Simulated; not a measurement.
Nudged elastic band of SnH5OF

The run: nudged elastic band of SnH5OF. Method and program: RKS PBE0-D4/def2-SVP.

Figures and captions count atoms from 1; the log counts them from 0 in places.

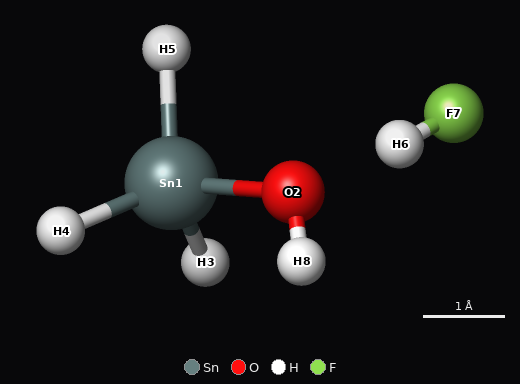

Fig. 1: The input geometry (ball-and-stick view, seen at a tilt; atoms are numbered from 1 in the order of the input). Sticks mark near contacts.

**Input**
```yaml
crystal:
  periodic: [false, false, false]
  atoms:
    - {symbol: Sn, position_ang: [0.187605, -1.022742, 0.398024]}
    - {symbol: O, position_ang: [0.561984, 0.662932, -0.607109]}
    - {symbol: H, position_ang: [-1.329049, -1.590618, -0.123669]}
    - {symbol: H, position_ang: [1.451437, -2.087484, -0.019700]}
    - {symbol: H, position_ang: [0.227513, -0.502704, 2.008027]}
    - {symbol: H, position_ang: [-0.540473, 1.746635, -0.225271]}
    - {symbol: F, position_ang: [-1.273918, 2.249271, 0.116567]}
    - {symbol: H, position_ang: [0.715001, 0.544810, -1.546868]}
basis:
  gaussian: {orbitals: def2-SVP}
hamiltonian: {xc: pbe0, dispersion: d4}
neb:
  images: 5
  climbing: true
  max_iterations: 40
  initial_path: idpp
  final_atoms:
    - {symbol: Sn, position_ang: [-0.443704, -0.890754, 0.645669]}
    - {symbol: O, position_ang: [1.084485, 1.333219, -0.633134]}
    - {symbol: H, position_ang: [-1.722049, -1.874850, 1.207777]}
    - {symbol: H, position_ang: [0.497887, -1.686411, -0.521349]}
    - {symbol: H, position_ang: [0.385247, -0.115700, 1.903209]}
    - {symbol: H, position_ang: [0.148397, 1.502705, -0.806004]}
    - {symbol: F, position_ang: [-1.446347, 0.488277, -0.300967]}
    - {symbol: H, position_ang: [1.496183, 1.243614, -1.495203]}
```

Hardware: 4 threads of Intel Xeon, 180 GiB of memory available, shared host.

Launched with:
```bash
dft run in.yaml --threads 4 --pin off --events-out ev --progress --plain --max-ram 9574MiB
```

**Output**
```
Functional definition: PBE0
  name "PBE0"
  cite "Adamo & Barone, J. Chem. Phys. 110, 6158 (1999) doi:10.1063/1.478522"
  cite "Perdew, Burke & Ernzerhof, Phys. Rev. Lett. 77, 3865 (1996) doi:10.1103/PhysRevLett.77.3865"
  parent pbe
  parameter a = 0.25
  parameter kappa = 0.804
  parameter beta = 0.06672455060314922
  exchange = (1 - a)*pbe_x(kappa = kappa, mu = beta*pi^2/3) + a*exact_x
  correlation = pbe_c(beta = beta)
923 factors; integrals over basis functions are off by at most 3.2e-4 eV
mean field evaluation 1: about -10663.2452 eV, gradient 5.3e1 eV
mean field evaluation 2: about -10654.2832 eV, gradient 8.6e1 eV
mean field evaluation 4: about -10667.9271 eV, gradient 3.4e0 eV
mean field evaluation 8: about -10667.9658 eV, gradient 5.2e-2 eV
mean field -10667.96584986 eV, -392.0405139753 hartree, gradient 1.2e-5 eV, S^2 0.000000; 0 other end points of the search recorded, 0 dependent functions left out
the calculation of the forces begins
reference -10667.96587786 eV, -392.0405150044 hartree; 22, 22 occupied and 57, 57 virtual orbitals, 923 factors
924 factors; integrals over basis functions are off by at most 1.1e-3 eV
mean field evaluation 16: about -10663.5317 eV, gradient 5.3e1 eV
mean field -10668.26400533 eV, -392.0514709870 hartree, gradient 1.0e-5 eV, S^2 0.000000; 0 other end points of the search recorded, 0 dependent functions left out
[... from here on the field's lines of each further geometry are left out, up to the last ...]
WARN: NEB end point (image 0): max|allowed force component| = 3.734e-1 eV/Å (the criterion of neb.relax_end_points is 1.000e-2). That is over neb.f_tol: it is no minimum, so the barrier can be far off. Relax it first
WARN: NEB end point (image 6): max|allowed force component| = 4.118e-1 eV/Å (the criterion of neb.relax_end_points is 1.000e-2). That is over neb.f_tol: it is no minimum, so the barrier can be far off. Relax it first
NEB iter   1: max|band force component| = 3.555e0 eV/Å  barrier→ = 1.9178 eV  barrier← = 2.2170 eV  Δτ_max = 0.2000 Å  (176 SCF iters)
NEB iter   2: max|band force component| = 2.462e0 eV/Å  barrier→ = 0.7293 eV  barrier← = 1.0285 eV  Δτ_max = 0.2000 Å  (143 SCF iters)
NEB iter   3: max|band force component| = 4.919e0 eV/Å  barrier→ = 0.3840 eV  barrier← = 0.6832 eV  Δτ_max = 0.1022 Å  (148 SCF iters)
NEB iter   4: max|band force component| = 8.205e-1 eV/Å  barrier→ = 0.2374 eV  barrier← = 0.5366 eV  Δτ_max = 0.1254 Å  (145 SCF iters)
NEB iter   5: max|band force component| = 5.013e-1 eV/Å  barrier→ = 0.2159 eV  barrier← = 0.5151 eV  Δτ_max = 0.1120 Å  (143 SCF iters)
NEB iter   6: max|band force component| = 3.599e-1 eV/Å  barrier→ = 0.1932 eV  barrier← = 0.4925 eV  CI = image 3  Δτ_max = 0.1307 Å  (143 SCF iters)
NEB iter   7: max|band force component| = 3.170e-1 eV/Å  barrier→ = 0.2265 eV  barrier← = 0.5257 eV  CI = image 3  Δτ_max = 0.0441 Å  (143 SCF iters)
NEB iter   8: max|band force component| = 9.365e-2 eV/Å  barrier→ = 0.2225 eV  barrier← = 0.5217 eV  CI = image 3  Δτ_max = 0.0341 Å  (141 SCF iters)
NEB iter   9: max|band force component| = 1.168e-1 eV/Å  barrier→ = 0.2183 eV  barrier← = 0.5176 eV  CI = image 3  Δτ_max = 0.0171 Å  (138 SCF iters)
NEB iter  10: max|band force component| = 9.578e-2 eV/Å  barrier→ = 0.2178 eV  barrier← = 0.5170 eV  CI = image 3  Δτ_max = 0.0343 Å  (135 SCF iters)
NEB iter  11: max|band force component| = 4.868e-2 eV/Å  barrier→ = 0.2168 eV  barrier← = 0.5160 eV  CI = image 3  Δτ_max = 0.0343 Å  (141 SCF iters)
NEB iter  12: max|band force component| = 8.478e-2 eV/Å  barrier→ = 0.2159 eV  barrier← = 0.5152 eV  CI = image 3  Δτ_max = 0.0388 Å  (29 SCF iters)
the calculation of the forces begins
reference -10667.76519554 eV, -392.0331400651 hartree; 22, 22 occupied and 57, 57 virtual orbitals, 924 factors
these checks for a lower state are left out or cut short: stability, starts, cluster_reference, orbital_swaps, neighbouring_geometries, increment
924 factors; integrals over basis functions are off by at most 1.2e-3 eV
mean field -10667.93202490 eV, -392.0392709310 hartree, gradient 2.2e-6 eV, S^2 0.000000; 0 other end points of the search recorded, 0 dependent functions left out
the calculation of the forces begins
reference -10667.93205368 eV, -392.0392719887 hartree; 22, 22 occupied and 57, 57 virtual orbitals, 924 factors
NEB iter  13: max|band force component| = 3.337e-2 eV/Å  barrier→ = 0.2158 eV  barrier← = 0.5150 eV  CI = image 3  CI's point: of a kind that is not told: the force calls were inconclusive, a negative curvature could not be distinguished from the path's own, the only one lies far off the path, or fixed occupations may fill a level only in part  Δτ_max = 0.0000 Å  (1034 SCF iters)
```

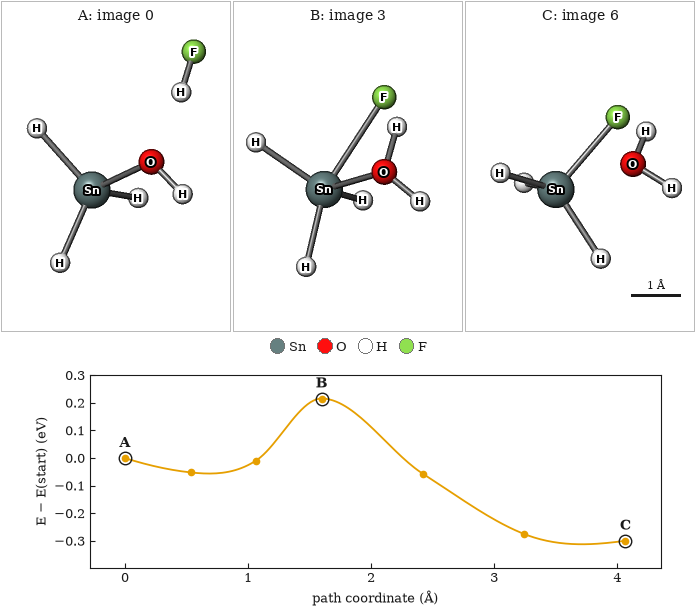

Fig. 2: Images of the last band (counted from 0; ball-and-stick, seen at a tilt) above the energy along the path; the line is a cubic interpolation that uses the forces. The highest image is number 3, 0.216 eV above the start and 0.515 eV above the end (the climbing image); the end lies 0.299 eV below the start. The path is 4.07 Å long. The band converged in 13 iterations. The end points carry forces over 0.1 eV/Å, so they aren't fully relaxed minima and the barriers are approximate.

```
Total energy: -10667.84072204 eV, -392.0359156130 hartree
Atom 0 at    -0.270848    -0.702611     0.422870 Å, force    -0.000817    -0.002482     0.001968 eV/Å
Atom 1 at     1.025226     0.772692    -0.523301 Å, force     0.006328     0.005329    -0.001920 eV/Å
Atom 2 at    -1.700251    -1.152455    -0.397532 Å, force    -0.000668     0.001011    -0.001260 eV/Å
Atom 3 at     0.903459    -1.931673     0.075777 Å, force    -0.000227     0.001065     0.000558 eV/Å
Atom 4 at    -0.293354    -0.422393     2.100529 Å, force    -0.002251    -0.000375     0.001055 eV/Å
Atom 5 at     0.081719     1.397956    -0.363157 Å, force    -0.001252     0.000324    -0.001975 eV/Å
Atom 6 at    -1.013943     1.411131     0.129787 Å, force     0.003044    -0.003602     0.001293 eV/Å
Atom 7 at     1.268091     0.627451    -1.444972 Å, force    -0.004157    -0.001269     0.000282 eV/Å
Dipole moment:     0.211291    -0.341014    -0.285700 e Å
```

**The last band as extended XYZ (Å, eV, eV/Å)**
```
8
Properties=species:S:1:pos:R:3:forces:R:3 image=0 energy=-10668.05645
Sn    0.1876   -1.0227    0.3980   -0.1182  -0.2044   0.1535
O     0.5620    0.6629   -0.6071    0.0668   0.3734  -0.0178
H    -1.3290   -1.5906   -0.1237   -0.0939  -0.0469  -0.0101
H     1.4514   -2.0875   -0.0197    0.0768  -0.0820  -0.0056
H     0.2275   -0.5027    2.0080    0.0028   0.0146   0.0952
H    -0.5405    1.7466   -0.2253   -0.0798   0.1563   0.0355
F    -1.2739    2.2493    0.1166    0.1094  -0.1992  -0.0281
H     0.7150    0.5448   -1.5469    0.0360  -0.0119  -0.2227
8
Properties=species:S:1:pos:R:3:forces:R:3 image=1 energy=-10668.10828
Sn    0.0647   -0.9220    0.3900   -0.0025   0.0115  -0.0026
O     0.7637    0.6822   -0.6346    0.0131   0.0043  -0.0054
H    -1.4497   -1.3570   -0.2658   -0.0077   0.0143   0.0029
H     1.2362   -2.1466    0.1178   -0.0111   0.0076  -0.0018
H     0.0404   -0.3863    1.9998    0.0012   0.0095   0.0025
H    -0.3966    1.6793   -0.2395    0.0001  -0.0138  -0.0015
F    -1.2028    1.9451    0.1970   -0.0019  -0.0367   0.0073
H     0.9442    0.5055   -1.5647    0.0088   0.0034  -0.0015
8
Properties=species:S:1:pos:R:3:forces:R:3 image=2 energy=-10668.06524
Sn   -0.0788   -0.8004    0.3931    0.0861  -0.0789  -0.0421
O     0.9130    0.7152   -0.5806   -0.0050  -0.0308   0.0034
H    -1.5860   -1.1666   -0.3217    0.0546   0.0392  -0.0239
H     1.0327   -2.0730    0.0865    0.0279  -0.1108   0.0226
H    -0.1024   -0.3740    2.0389    0.0313   0.0184  -0.0502
H    -0.2546    1.5443   -0.2910   -0.1486   0.0817   0.0558
F    -1.1246    1.6221    0.1567   -0.0547   0.1703  -0.0033
H     1.2008    0.5326   -1.4820    0.0084  -0.0890   0.0378
8
Properties=species:S:1:pos:R:3:forces:R:3 image=3 energy=-10667.84069
Sn   -0.2708   -0.7026    0.4229   -0.0008  -0.0025   0.0020
O     1.0252    0.7727   -0.5233    0.0063   0.0053  -0.0019
H    -1.7003   -1.1525   -0.3975   -0.0007   0.0010  -0.0013
H     0.9035   -1.9317    0.0758   -0.0002   0.0011   0.0006
H    -0.2934   -0.4224    2.1005   -0.0023  -0.0004   0.0011
H     0.0817    1.3980   -0.3632   -0.0013   0.0003  -0.0020
F    -1.0139    1.4111    0.1298    0.0030  -0.0036   0.0013
H     1.2681    0.6275   -1.4450   -0.0042  -0.0013   0.0003
8
Properties=species:S:1:pos:R:3:forces:R:3 image=4 energy=-10668.11331
Sn   -0.5267   -0.6909    0.4328   -0.0835   0.0010   0.0133
O     1.2929    0.9004   -0.3836    0.0576   0.0647  -0.0102
H    -1.9544   -1.3358   -0.2610   -0.1057  -0.0975   0.1019
H     0.7454   -1.7230   -0.1039   -0.0325   0.1015  -0.0824
H    -0.4631   -0.4892    2.1233   -0.0056  -0.0217   0.0196
H     0.4844    1.4630   -0.4284    0.1227   0.0282  -0.0060
F    -1.0845    1.1844   -0.0783   -0.0292  -0.0960  -0.0612
H     1.5061    0.6912   -1.3008    0.0762   0.0197   0.0250
8
Properties=species:S:1:pos:R:3:forces:R:3 image=5 energy=-10668.33141
Sn   -0.6895   -0.7396    0.3600   -0.0324  -0.0160  -0.0091
O     1.4567    1.0130   -0.1363    0.0090   0.0371   0.0198
H    -2.1963   -1.4554   -0.0372   -0.0547  -0.0432   0.0821
H     0.5531   -1.6262   -0.4047   -0.0332   0.0258  -0.0715
H    -0.4770   -0.4454    2.0231    0.0294   0.0144  -0.0130
H     0.6330    1.4872   -0.3569    0.0263   0.0126   0.0159
F    -1.0652    1.0318   -0.4486   -0.0011  -0.0395  -0.0729
H     1.7852    0.7347   -0.9993    0.0567   0.0088   0.0488
8
Properties=species:S:1:pos:R:3:forces:R:3 image=6 energy=-10668.35569
Sn   -0.8546   -0.7852    0.2457    0.1531  -0.1820   0.1509
O     1.5153    1.0248    0.0898   -0.0506  -0.0771   0.3241
H    -2.4349   -1.4152    0.0894   -0.0967  -0.0625  -0.0004
H     0.2782   -1.7015   -0.6253    0.0544  -0.0981  -0.0528
H    -0.4612   -0.3985    1.8473    0.0055  -0.0073   0.1162
H     0.7947    1.4680   -0.3784   -0.1313   0.0225  -0.1372
F    -1.0491    0.9040   -0.7092    0.0464   0.4118  -0.2169
H     2.2116    0.9037   -0.5592    0.0192  -0.0073  -0.1839
```

**Key numbers**

- outcome: converged
- highest image above the start: 0.216 eV
- highest image above the end: 0.515 eV
- dipole moment (one image of the band): 2.37 D
- wall time: 1.9 min (CPU time 5.2 min)
- peak memory: 0.4 GiB
